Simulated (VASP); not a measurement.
# CdF2: structure and properties in VASP, part 2 of 6

What structure does CdF2 take at this level, and what are its properties? The cell is invented: it takes the structure of COD entry 9009027, PbF2 (space group 225 there), with some of its atoms replaced by other elements, volume scaled by an estimate. It may not be a known or stable phase.

VASP 6.6.1; PBEsol; plane waves and PAW (Cd, F); invented cell.

So far, gap on the k-mesh (eV): step 2 (rough relaxation of the start cell) 2.97. The relaxed cell has a = 5.394 Å (conventional setting).

**3. Relaxing cell and atoms (PBEsol)**

Properties are meant for the cell that this level of theory prefers, so cell and atoms are relaxed first (ISIF = 3) until forces and stress are small; EDIFFG sets the threshold.

Contents of INCAR:

```
SYSTEM = CdF2
PREC = Accurate
ENCUT = 520
EDIFF = 1E-06
NELM = 100
ISMEAR = -1
SIGMA = 0.05
LREAL = .FALSE.
ALGO = Normal
GGA = PS
NBANDS = 19
LORBIT = 11
LWAVE = .FALSE.
LCHARG = .FALSE.
IBRION = 2
NSW = 60
ISIF = 3
EDIFFG = -0.01
```

Contents of POSCAR:

```
CdF2
1.0
    0.0000000000      2.6970335764      2.6970335764
    2.6970335764      0.0000000000      2.6970335764
    2.6970335764      2.6970335764      0.0000000000
Cd F
1 2
Direct
    0.0000000000      0.0000000000      0.0000000000
    0.2500000000      0.2500000000      0.2500000000
    0.7500000000      0.7500000000      0.7500000000
```

Contents of KPOINTS:

```
Automatic mesh
0
Gamma
9 9 9
0 0 0
```

The projector-augmented-wave data sets are Cd and F (PBE family, release 64).

Command:

```sh
mpirun -np 1 vasp_std
```

Output:

```text
[banner, memory and clock lines left out]
running    1 mpi-ranks, on    1 nodes
 distrk:  each k-point on    1 cores,    1 groups
 distr:  one band on    1 cores,    1 groups

 POSCAR found type information on POSCAR CdF
 POSCAR found :  2 types and       3 ions
 [... a notice as in an earlier step ...]

 LDA part: xc-table for (Slater+PW92), standard interpolation
 POSCAR, INCAR and KPOINTS ok, starting setup
 FFT: planning ... GRIDC
 FFT: planning ... GRID_SOFT
 FFT: planning ... GRID
 WAVECAR not read
 entering main loop
       N       E                     dE             d eps       ncg     rms          rms(c)
DAV:   1     0.200805423107E+03    0.20081E+03   -0.15578E+04  1346   0.139E+03
DAV:   2    -0.406735420943E+01   -0.20487E+03   -0.19719E+03  1447   0.357E+02
DAV:   3    -0.129852066377E+02   -0.89179E+01   -0.88912E+01  1465   0.821E+01
DAV:   4    -0.130273279144E+02   -0.42121E-01   -0.42118E-01  1429   0.576E+00
DAV:   5    -0.130274736614E+02   -0.14575E-03   -0.14575E-03  1471   0.314E-01    0.943E+00
DAV:   6    -0.115850652051E+02    0.14424E+01   -0.35220E+00  1687   0.372E+01    0.719E+00
DAV:   7    -0.116145107423E+02   -0.29446E-01   -0.75454E-01  1339   0.805E+00    0.424E+00
DAV:   8    -0.116035143051E+02    0.10996E-01   -0.15814E-01  1357   0.376E+00    0.729E-01
DAV:   9    -0.115929926789E+02    0.10522E-01   -0.37539E-02  1581   0.242E+00    0.100E-01
DAV:  10    -0.115935116104E+02   -0.51893E-03   -0.35898E-03  1378   0.609E-01    0.105E-01
DAV:  11    -0.115936152993E+02   -0.10369E-03   -0.13311E-04  1411   0.132E-01    0.475E-02
DAV:  12    -0.115936410996E+02   -0.25800E-04   -0.10228E-04  1354   0.873E-02    0.189E-02
DAV:  13    -0.115936447042E+02   -0.36046E-05   -0.10116E-05  1381   0.331E-02    0.666E-03
DAV:  14    -0.115936447543E+02   -0.50092E-07   -0.38980E-07  1149   0.784E-03
   1 F= -.11593645E+02 E0= -.11593645E+02  d E =-.115936E+02
 curvature:   0.00 expect dE= 0.000E+00 dE for cont linesearch  0.000E+00
 trial: gam= 0.00000 g(F)=  0.153E-46 g(S)=  0.743E-04 ort = 0.000E+00 (trialstep = 0.100E+01)
 search vector abs. value=  0.743E-04
 bond charge predicted
       N       E                     dE             d eps       ncg     rms          rms(c)
DAV:   1    -0.115946583619E+02   -0.10137E-02   -0.19362E-02  1378   0.160E+00    0.244E-01
DAV:   2    -0.115937344159E+02    0.92395E-03   -0.30762E-03  1375   0.513E-01    0.550E-02
DAV:   3    -0.115936694552E+02    0.64961E-04   -0.13783E-04  1383   0.228E-01    0.552E-02
DAV:   4    -0.115936594856E+02    0.99696E-05   -0.20661E-05  1390   0.566E-02    0.376E-02
DAV:   5    -0.115936558911E+02    0.35945E-05   -0.51391E-06  1333   0.256E-02    0.468E-03
DAV:   6    -0.115936556633E+02    0.22785E-06   -0.83430E-07   674   0.192E-02
   2 F= -.11593656E+02 E0= -.11593656E+02  d E =-.109090E-04
 trial-energy change:   -0.000011  1 .order   -0.000016   -0.000074    0.000042
 step:   0.5721(harm=  0.6410)  dis= 0.00000  next Energy=   -11.593665 (dE=-0.202E-04)
 reached required accuracy - stopping structural energy minimisation
```

Elapsed: 36 s, on 1 MPI rank of AMD EPYC 7R43, shared host; peak memory 0.13 GiB.

From OUTCAR (step 3):

```text
  LATTYP: Found a face centered cubic cell.
 ALAT       =     5.3940671528

The static configuration has the point symmetry O_h .

 Found     35 irreducible k-points:

   k-points           NKPTS =     35   k-points in BZ     NKDIM =     35   number of bands    NBANDS=     19

   dimension x,y,z NGX =    28 NGY =   28 NGZ =   28
   dimension x,y,z NGXF=    56 NGYF=   56 NGZF=   56

   ENCUT  =  520.0 eV  38.22 Ry    6.18 a.u.   7.09  7.09  7.09*2*pi/ulx,y,z

   NELECT =      26.0000    total number of electrons

 E-fermi :  -0.4269

 k-point     1 :       0.0000    0.0000    0.0000
  band No.  band energies     occupation
    ...
      9      -2.4627      2.00000
     10      -2.4627      2.00000
     11      -1.9800      2.00000
     12      -1.9800      2.00000
     13      -1.9800      2.00000
     14       1.4022      0.00000
     15      10.9929      0.00000
     16      10.9929      0.00000
     17      10.9929      0.00000
     18      15.8574      0.00000
    ...

 k-point     2 :       0.1111    0.0000    0.0000
  band No.  band energies     occupation
    ...
      9      -2.5470      2.00000
     10      -2.5470      2.00000
     11      -2.0574      2.00000
     12      -1.9712      2.00000
     13      -1.9712      2.00000
     14       1.8798      0.00000
     15      10.4039      0.00000
     16      11.1755      0.00000
     17      11.1755      0.00000
     18      16.6983      0.00000
    ...

  Total       -0.0219803     -0.0219803     -0.0219803      0.0000000      0.0000000      0.0000000
  in kB       -0.8958470     -0.8958470     -0.8958470      0.0000000      0.0000000      0.0000000
  external PRESSURE =      -0.8958470 kB  Pullay stress =       0.0000000 kB

  energy-cutoff  :      520.00
  volume of cell :       39.31
      direct lattice vectors                 reciprocal lattice vectors
     0.000000000  2.698735926  2.698735926    -0.185271925  0.185271925  0.185271925
     2.698735926  0.000000000  2.698735926     0.185271925 -0.185271925  0.185271925
     2.698735926  2.698735926 -0.000000000     0.185271925  0.185271925 -0.185271925

 POSITION                                       TOTAL-FORCE (eV/Angst)
 -----------------------------------------------------------------------------------
      2.69874      5.39747      2.69874         0.000000     -0.000000     -0.000000
      1.34937      1.34937      1.34937         0.000000      0.000000      0.000000
      4.04810      4.04810      4.04810        -0.000000     -0.000000     -0.000000
 -----------------------------------------------------------------------------------
    total drift:                                0.000000      0.000000      0.000000

  FREE ENERGIE OF THE ION-ELECTRON SYSTEM (eV)
  ---------------------------------------------------
  free  energy   TOTEN  =       -11.5936556633 eV

  energy  without entropy=      -11.5936556632  energy(sigma->0) =      -11.59365566

 total charge
# of ion       s       p       d       tot
------------------------------------------
    1        0.235   0.199   9.684  10.118
    2        1.737   4.322   0.000   6.059
    3        1.737   4.322   0.000   6.059
--------------------------------------------------
tot          3.710   8.843   9.684  22.236

[... 2 parts as in an earlier step ...]

[... 7 further parts left out ...]
```

CONTCAR:

```
CdF2
   1.00000000000000
     0.0000000000000000    2.6987359264122763    2.6987359264122763
     2.6987359264122763    0.0000000000000000    2.6987359264122763
     2.6987359264122763    2.6987359264122763   -0.0000000000000000
  Cd              F
     1     2
Direct
     1.0000000000000000    0.0000000000000000    1.0000000000000000
     0.2500000000000000    0.2500000000000000    0.2500000000000000
     0.7500000000000000    0.7500000000000000    0.7500000000000000
```

Little changed from the start: no atom moved by 0.005 Å and no cell edge by 0.1 %.

This step gave:

```
irreducible k-points            : 35
free energy (TOTEN)             : -11.59 eV
Fermi energy                    : -0.4269 eV
pressure                        : -0.08958 GPa
valence top at k                : -0.3333, 0.4444, 0.2222
SCF cycles over all ionic steps : 20
gap on the k-mesh               : 2.914 eV
least direct gap on the k-mesh  : 3.382 eV
```

It ends with forces that vanish by symmetry and a pressure of -0.09 GPa.

**4. Single point with fields (PBEsol)**

The relaxed cell gets a fresh self-consistent run, on a basis set for its own volume, to fix the density and to check the remaining stress.

INCAR, as its differences from that of step 3:

```diff
@@ -13,6 +13,5 @@
 LWAVE = .FALSE.
-LCHARG = .FALSE.
-IBRION = 2
-NSW = 60
-ISIF = 3
-EDIFFG = -0.01
+LCHARG = .TRUE.
+ISIF = 2
+LELF = .TRUE.
+LVHAR = .TRUE.
```

Contents of POSCAR:

```
CdF2
1.0
    0.0000000000      2.6987359264      2.6987359264
    2.6987359264      0.0000000000      2.6987359264
    2.6987359264      2.6987359264      0.0000000000
Cd F
1 2
Direct
    0.0000000000      0.0000000000      0.0000000000
    0.2500000000      0.2500000000      0.2500000000
    0.7500000000      0.7500000000      0.7500000000
```

KPOINTS is that of step 3.

Command:

```sh
mpirun -np 1 vasp_std
```

Output:

```text
[... set-up lines as in an earlier step ...]
 entering main loop
       N       E                     dE             d eps       ncg     rms          rms(c)
DAV:   1     0.197862940966E+03    0.19786E+03   -0.15714E+04  1386   0.139E+03
DAV:   2    -0.414356733130E+01   -0.20201E+03   -0.19401E+03  1444   0.356E+02
DAV:   3    -0.129892181355E+02   -0.88457E+01   -0.88205E+01  1473   0.808E+01
DAV:   4    -0.130298875445E+02   -0.40669E-01   -0.40666E-01  1429   0.561E+00
DAV:   5    -0.130300301938E+02   -0.14265E-03   -0.14265E-03  1477   0.305E-01    0.940E+00
DAV:   6    -0.115856906374E+02    0.14443E+01   -0.35302E+00  1703   0.372E+01    0.717E+00
DAV:   7    -0.116146674295E+02   -0.28977E-01   -0.75242E-01  1348   0.805E+00    0.423E+00
DAV:   8    -0.116035232181E+02    0.11144E-01   -0.15756E-01  1351   0.375E+00    0.727E-01
DAV:   9    -0.115931017423E+02    0.10421E-01   -0.37182E-02  1590   0.240E+00    0.101E-01
DAV:  10    -0.115936173432E+02   -0.51560E-03   -0.35790E-03  1378   0.609E-01    0.105E-01
DAV:  11    -0.115937212168E+02   -0.10387E-03   -0.13413E-04  1402   0.133E-01    0.478E-02
DAV:  12    -0.115937468654E+02   -0.25649E-04   -0.10395E-04  1351   0.881E-02    0.187E-02
DAV:  13    -0.115937504963E+02   -0.36309E-05   -0.10276E-05  1378   0.331E-02    0.659E-03
DAV:  14    -0.115937505395E+02   -0.43206E-07   -0.37945E-07  1152   0.756E-03
   1 F= -.11593751E+02 E0= -.11593751E+02  d E =-.853119E-10
```

Elapsed: 26 s, on 1 MPI rank; peak memory 0.13 GiB.

Parts of OUTCAR (step 4):

```text
  LATTYP: Found a face centered cubic cell.
 ALAT       =     5.3974718528

The static configuration has the point symmetry O_h .

 Found     35 irreducible k-points:

   ENCUT  =  520.0 eV  38.22 Ry    6.18 a.u.   7.10  7.10  7.10*2*pi/ulx,y,z

   NELECT =      26.0000    total number of electrons

 E-fermi :  -0.4267

 k-point     1 :       0.0000    0.0000    0.0000
  band No.  band energies     occupation
    ...
      9      -2.4628      2.00000
     10      -2.4628      2.00000
     11      -1.9802      2.00000
     12      -1.9802      2.00000
     13      -1.9802      2.00000
     14       1.4023      0.00000
     15      10.9929      0.00000
     16      10.9929      0.00000
     17      10.9929      0.00000
     18      15.8576      0.00000
    ...

 k-point     2 :       0.1111    0.0000    0.0000
  band No.  band energies     occupation
    ...
      9      -2.5472      2.00000
     10      -2.5472      2.00000
     11      -2.0575      2.00000
     12      -1.9714      2.00000
     13      -1.9714      2.00000
     14       1.8798      0.00000
     15      10.4040      0.00000
     16      11.1755      0.00000
     17      11.1755      0.00000
     18      16.6985      0.00000
    ...

  Total       -0.0122543     -0.0122543     -0.0122543      0.0000000      0.0000000      0.0000000
  in kB       -0.4994463     -0.4994463     -0.4994463      0.0000000      0.0000000      0.0000000
  external PRESSURE =      -0.4994463 kB  Pullay stress =       0.0000000 kB

  energy-cutoff  :      520.00
  volume of cell :       39.31
      direct lattice vectors                 reciprocal lattice vectors
     0.000000000  2.698735926  2.698735926    -0.185271925  0.185271925  0.185271925
     2.698735926  0.000000000  2.698735926     0.185271925 -0.185271925  0.185271925
     2.698735926  2.698735926  0.000000000     0.185271925  0.185271925 -0.185271925

 POSITION                                       TOTAL-FORCE (eV/Angst)
 -----------------------------------------------------------------------------------
      0.00000      0.00000      0.00000         0.000000     -0.000000      0.000000
      1.34937      1.34937      1.34937         0.000000      0.000000      0.000000
      4.04810      4.04810      4.04810        -0.000000     -0.000000     -0.000000
 -----------------------------------------------------------------------------------
    total drift:                                0.000000      0.000000      0.000000

  FREE ENERGIE OF THE ION-ELECTRON SYSTEM (eV)
  ---------------------------------------------------
  free  energy   TOTEN  =       -11.5937505395 eV

  energy  without entropy=      -11.5937505394  energy(sigma->0) =      -11.59375054

[... 5 parts as in an earlier step ...]

[... 6 further parts left out ...]
```

Numbers from this step:

```
SCF cycles                     : 14
Fermi energy                   : -0.4267 eV
pressure                       : -0.04994 GPa
gap on the k-mesh              : 2.915 eV
least direct gap on the k-mesh : 3.383 eV
```

Valence electrons inside each PAW sphere by angular momentum. Sphere charges, by row:

```tsv
atom	s (e)	p (e)	d (e)	tot (e)
Cd1	0.235	0.199	9.684	10.12
F2	1.737	4.322	0	6.059
F3	1.737	4.322	0	6.059
```

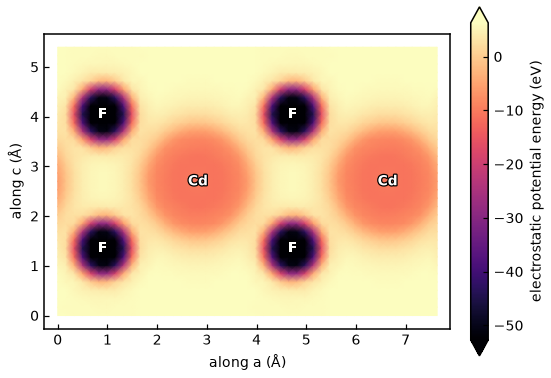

Electrostatic potential energy in the ac plane of a cell with a along [110], b along [-110] and c along [001] of the cube at fractional y = 0.000, with atoms of Cd and F within 0.2 Å of it. With pseudopotentials it is smooth inside the atoms' cores, unlike the true potential. The map starts off the cell's origin, so that atoms lie inside it.

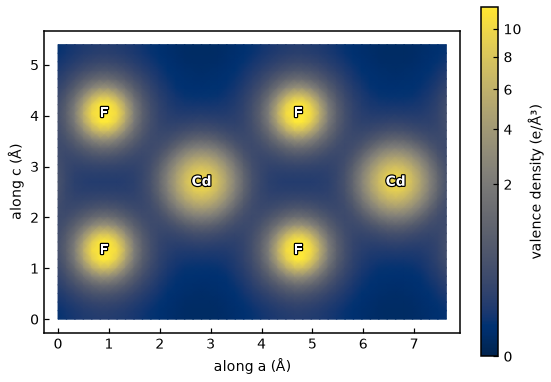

Valence density in the ac plane of a cell with a along [110], b along [-110] and c along [001] of the cube at fractional y = 0.000, with atoms of Cd and F within 0.2 Å of it. It is the smooth field of the valence electrons, not physical close to the nuclei. The map starts off the cell's origin, so that atoms lie inside it. The colour scale is stretched toward low values.

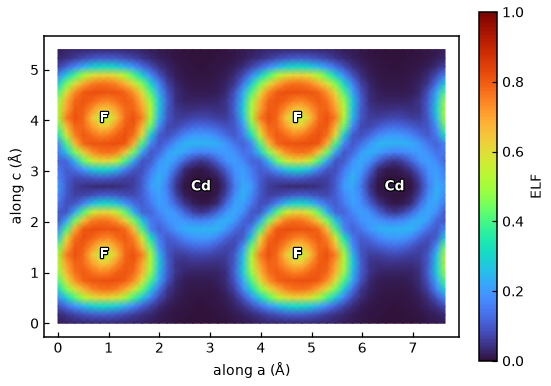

ELF in the ac plane of a cell with a along [110], b along [-110] and c along [001] of the cube at fractional y = 0.000, with atoms of Cd and F within 0.2 Å of it. It is the smooth field of the valence electrons, not physical close to the nuclei. The map starts off the cell's origin, so that atoms lie inside it.

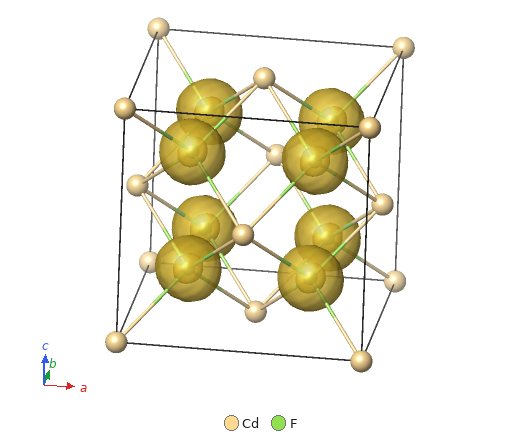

Surface of ELF = 0.74.

In this run the pressure is -0.05 GPa, small enough to go on.

(Part 2 of 6 ends here.)

[Lines on the potential files, build, host, timing and source positions are cut from VASP's logs without a mark.]

[Logs are printed without paths, hosts, clocks, repeated set-up lines and the standing remarks that a program may print on its own settings, such as how far it seeks lower states.]

[Hosts, paths, dates, database ids (printed as entryN), source tags and the programs' standing remarks are cut or masked in the printed files.]

[A measured line is paired with the nearest computed mode of its activity, which favours agreement.]

[In band tables of VASP the shares of atoms and orbitals are scaled to a sum of 1 inside the atoms' spheres.]
